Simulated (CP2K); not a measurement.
# BLYP-D3(BJ)/DZVP-MOLOPT-SR-GTH (core potential) run of CH2S (SMILES C=S)

What is the vertical singlet–triplet gap of CH2S at BLYP-D3(BJ)/DZVP-MOLOPT-SR-GTH (core potential)? 

The results are computed with CP2K 2026.2.

4 further runs of the same task are left out: 1 that didn't finish, 3 set aside as unsound or not needed.

**Experimental background.**

NIST CCCBDB quotes, for the gas: dipole moment 1.65 D.

The results are compared with them further down.

## (1) The system as given

CH2S: 4 atoms, total charge 0, spin state singlet. As SMILES, `C=S`. The shape is that of a PBE0-D4/def2-TZVP optimisation.

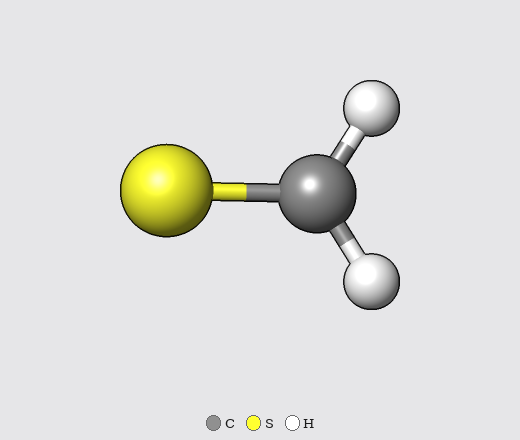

The structure, seen from a chosen angle (carbon grey, sulfur yellow, hydrogen white).

## (2) The energy at BLYP-D3(BJ)/DZVP-MOLOPT-SR-GTH (core potential)

Input file molecule.inp:

```
&GLOBAL
  PROJECT molecule
  RUN_TYPE ENERGY
  PRINT_LEVEL MEDIUM
&END GLOBAL

&FORCE_EVAL
  METHOD Quickstep
  &DFT
    BASIS_SET_FILE_NAME BASIS_MOLOPT
    POTENTIAL_FILE_NAME GTH_POTENTIALS
    # Quickstep
    &QS
      METHOD GPW
      EPS_DEFAULT 1.0E-10
    &END QS
    # real-space grids
    &MGRID
      CUTOFF 400
      REL_CUTOFF 50
      NGRIDS 4
    &END MGRID
    # no periodic images
    &POISSON
      PERIODIC NONE
      POISSON_SOLVER MULTIPOLE
    &END POISSON
    &SCF
      SCF_GUESS ATOMIC
      EPS_SCF 1.0E-06
      MAX_SCF 30
      &OT
        MINIMIZER DIIS
        PRECONDITIONER FULL_ALL
      &END OT
      &OUTER_SCF
        EPS_SCF 1.0E-06
        MAX_SCF 5
      &END OUTER_SCF
    &END SCF
    # functional
    &XC
      &XC_FUNCTIONAL BLYP
      &END XC_FUNCTIONAL
      &VDW_POTENTIAL
        POTENTIAL_TYPE PAIR_POTENTIAL
        &PAIR_POTENTIAL
          TYPE DFTD3(BJ)
          PARAMETER_FILE_NAME dftd3.dat
          REFERENCE_FUNCTIONAL BLYP
          R_CUTOFF 15
        &END PAIR_POTENTIAL
      &END VDW_POTENTIAL
    &END XC
    &PRINT
      &MOMENTS
        PERIODIC F
        REFERENCE COM
        MAX_MOMENT 1
      &END MOMENTS
      &MO_CUBES
        NLUMO 1
        NHOMO -1
        WRITE_CUBE F
      &END MO_CUBES
      &HIRSHFELD OFF
      &END HIRSHFELD
    &END PRINT
  &END DFT
  &SUBSYS
    &CELL
      ABC 9.3 7.7 8.7
      PERIODIC NONE
    &END CELL
    &COORD
      C     -0.096100    -0.033540    -0.040190
      S      1.308390     0.456540     0.547110
      H     -0.972060    -0.177290     0.593080
      H     -0.240220    -0.245710    -1.100000
    &END COORD
    &TOPOLOGY
      &CENTER_COORDINATES
      &END CENTER_COORDINATES
    &END TOPOLOGY
    &KIND C
      BASIS_SET DZVP-MOLOPT-SR-GTH-q4
      POTENTIAL GTH-BLYP-q4
    &END KIND
    &KIND S
      BASIS_SET DZVP-MOLOPT-SR-GTH-q6
      POTENTIAL GTH-BLYP-q6
    &END KIND
    &KIND H
      BASIS_SET DZVP-MOLOPT-SR-GTH-q1
      POTENTIAL GTH-BLYP-q1
    &END KIND
  &END SUBSYS
&END FORCE_EVAL
```

Command:

```sh
$ OMP_NUM_THREADS=1 cp2k.psmp -i molecule.inp > molecule.out 2>&1
```

What it wrote, cut to the lines that bear on the results:

```text
CP2K| version string:                                       CP2K version 2026.2
[...]
 GLOBAL| Method name                                                        CP2K
[...]
 GLOBAL| Run type                                                         ENERGY
[...]
 DFT| Spin restricted Kohn-Sham (RKS) calculation                            RKS
 DFT| Multiplicity                                                             1
[...]
 DFT| Charge                                                                   0
[...]
 FUNCTIONAL| BECKE88:
 FUNCTIONAL| LYP:
[...]
 QS| Method:                                                                 GPW
[...]
 QS| Density cutoff [a.u.]:                                                200.0
[...]
 QS| Relative density cutoff [a.u.]:                                        25.0
[...]
                             - Atoms:                                          4
[...]
                             - Spherical basis functions:                     36
[...]
 Number of electrons:                                                         12
[...]
     1 OT DIIS     0.15E+00    0.6     0.34283270       -14.9143260760 -1.49E+01
[...]
     5 OT DIIS     0.15E+00    0.7     0.00000051       -16.9737003152 -1.90E-10
  *** SCF run converged in     5 steps ***
[...]
  Overlap energy of the core charge distribution:               0.00000076871376
  Self energy of the core charge distribution:                -40.35149055609426
  Core Hamiltonian energy:                                     10.59505915337260
  Hartree energy:                                              17.38538915178079
  Exchange-correlation energy:                                 -4.59847427428509
  Dispersion energy:                                           -0.00418455871016
  Total energy:                                               -16.97370031522237
[...]
                     Mulliken Population Analysis
 #  Atom  Element  Kind  Atomic population                           Net charge
       1     C        1          4.094449                             -0.094449
       2     S        2          6.012274                             -0.012274
       3     H        3          0.946838                              0.053162
       4     H        3          0.946438                              0.053562
 # Total charge                             12.000000                  0.000000
[...]
  Dipole moment [Debye]
    X= -0.1193037E+01 Y= -0.4191946E+00 Z= -0.5053166E+00  Total=      1.3617660
[...]
 HOMO - LUMO gap [eV] :    1.957854
 ENERGY| Total FORCE_EVAL ( QS ) energy [hartree]            -16.973700315222366
[...]
```

Wall time 25 s (1 thread of Arm Neoverse V1, shared host); peak memory 0.58 GiB.

## (3) The triplet

Input file calc.inp:

```
&GLOBAL
    PROJECT calc
    RUN_TYPE ENERGY
    PRINT_LEVEL MEDIUM
&END GLOBAL

&FORCE_EVAL
    METHOD QS
    &DFT
        BASIS_SET_FILE_NAME BASIS_MOLOPT
        POTENTIAL_FILE_NAME GTH_POTENTIALS
        MULTIPLICITY 3
        SPIN_POLARIZED T
        &QS
            METHOD GPW
            EPS_DEFAULT 1.0E-10
        &END QS
        &MGRID
            CUTOFF 400
            REL_CUTOFF 50
            NGRIDS 4
        &END MGRID
        &POISSON
            PERIODIC NONE
            POISSON_SOLVER MULTIPOLE
        &END POISSON
        &SCF
            SCF_GUESS ATOMIC
            EPS_SCF 1.0E-06
            MAX_SCF 40
            &OT
                MINIMIZER DIIS
                PRECONDITIONER FULL_ALL
            &END OT
            &OUTER_SCF
                EPS_SCF 1.0E-06
                MAX_SCF 8
            &END OUTER_SCF
        &END SCF
        &XC
            &XC_FUNCTIONAL BLYP
            &END XC_FUNCTIONAL
            &VDW_POTENTIAL
                POTENTIAL_TYPE PAIR_POTENTIAL
                &PAIR_POTENTIAL
                    TYPE DFTD3(BJ)
                    PARAMETER_FILE_NAME dftd3.dat
                    REFERENCE_FUNCTIONAL BLYP
                    R_CUTOFF 15
                &END PAIR_POTENTIAL
            &END VDW_POTENTIAL
        &END XC
        &PRINT
            &MOMENTS
                PERIODIC F
                REFERENCE COM
                MAX_MOMENT 1
            &END MOMENTS
            &MO_CUBES
                NLUMO 5
                NHOMO -1
                WRITE_CUBE F
            &END MO_CUBES
            &HIRSHFELD OFF
            &END HIRSHFELD
        &END PRINT
    &END DFT
    &SUBSYS
        &CELL
            ABC 9.3 7.7 8.7
            PERIODIC NONE
        &END CELL
        &COORD
            C     -0.096100    -0.033540    -0.040190
            S      1.308390     0.456540     0.547110
            H     -0.972060    -0.177290     0.593080
            H     -0.240220    -0.245710    -1.100000
        &END COORD
        &TOPOLOGY
            &CENTER_COORDINATES
            &END CENTER_COORDINATES
        &END TOPOLOGY
        &KIND C
            BASIS_SET DZVP-MOLOPT-SR-GTH-q4
            POTENTIAL GTH-BLYP-q4
        &END KIND
        &KIND S
            BASIS_SET DZVP-MOLOPT-SR-GTH-q6
            POTENTIAL GTH-BLYP-q6
        &END KIND
        &KIND H
            BASIS_SET DZVP-MOLOPT-SR-GTH-q1
            POTENTIAL GTH-BLYP-q1
        &END KIND
    &END SUBSYS
&END FORCE_EVAL
```

Command:

```sh
$ OMP_NUM_THREADS=1 cp2k.psmp -i calc.inp > calc.out 2>&1
```

What it wrote, cut to the lines that bear on the results:

```text
CP2K| version string:                                       CP2K version 2026.2
[...]
 GLOBAL| Method name                                                        CP2K
[...]
 GLOBAL| Run type                                                         ENERGY
[...]
 DFT| Spin unrestricted (spin-polarized) Kohn-Sham calculation               UKS
 DFT| Multiplicity                                                             3
[...]
 DFT| Charge                                                                   0
[...]
 FUNCTIONAL| BECKE88:
 FUNCTIONAL| LYP:
[...]
 QS| Method:                                                                 GPW
[...]
 QS| Density cutoff [a.u.]:                                                200.0
[...]
 QS| Relative density cutoff [a.u.]:                                        25.0
[...]
                             - Atoms:                                          4
[...]
                             - Spherical basis functions:                     36
[...]
 Number of electrons:                                                          7
[...]
     1 OT DIIS     0.15E+00    1.3     0.15543843       -15.0699143547 -1.51E+01
[...]
    36 OT DIIS     0.15E+00    1.3     0.00000077       -16.9089099714 -3.69E-10
  *** SCF run converged in    36 steps ***
[...]
  Overlap energy of the core charge distribution:               0.00000076871376
  Self energy of the core charge distribution:                -40.35149055609426
  Core Hamiltonian energy:                                     10.73045289903754
  Hartree energy:                                              17.34657127958966
  Exchange-correlation energy:                                 -4.63025980390818
  Dispersion energy:                                           -0.00418455871016
  Total energy:                                               -16.90890997137164
[...]
  Dipole moment [Debye]
    X= -0.3207804E+00 Y= -0.1122187E+00 Z= -0.1352838E+00  Total=      0.3657797
[...]
 HOMO - LUMO gap [eV] :    1.904041
 ENERGY| Total FORCE_EVAL ( QS ) energy [hartree]            -16.908909971371635
[...]
```

Wall time 51 s (1 thread of Arm Neoverse V1, shared host); peak memory 0.73 GiB.

## (4) Results

At BLYP-D3(BJ)/DZVP-MOLOPT-SR-GTH (core potential):

```
                                        quantity          value
                           singlet: total energy   -16.97370 Eh
                          singlet: dipole moment         1.36 D
                            singlet: HOMO energy       -4.92 eV
                            singlet: LUMO energy       -2.96 eV
                          singlet: HOMO–LUMO gap        1.96 eV
                      singlet: dispersion energy  -10.99 kJ/mol
                           triplet: total energy   -16.90891 Eh
                          triplet: dipole moment         0.37 D
     triplet: HOMO energy (highest over α and β)       -3.24 eV
                      triplet: dispersion energy  -10.99 kJ/mol
                                   triplet: ⟨S²⟩          2.005
vertical energy of the triplet above the singlet       1.763 eV
```

In words: At this shape the triplet lies 1.76 eV (41 kcal/mol) above the singlet. At BLYP-D3(BJ)/DZVP-MOLOPT-SR-GTH: Experiment gives 1.65 D for the dipole moment (NIST CCCBDB), so the computed value is 0.29 D (17 %) too low.
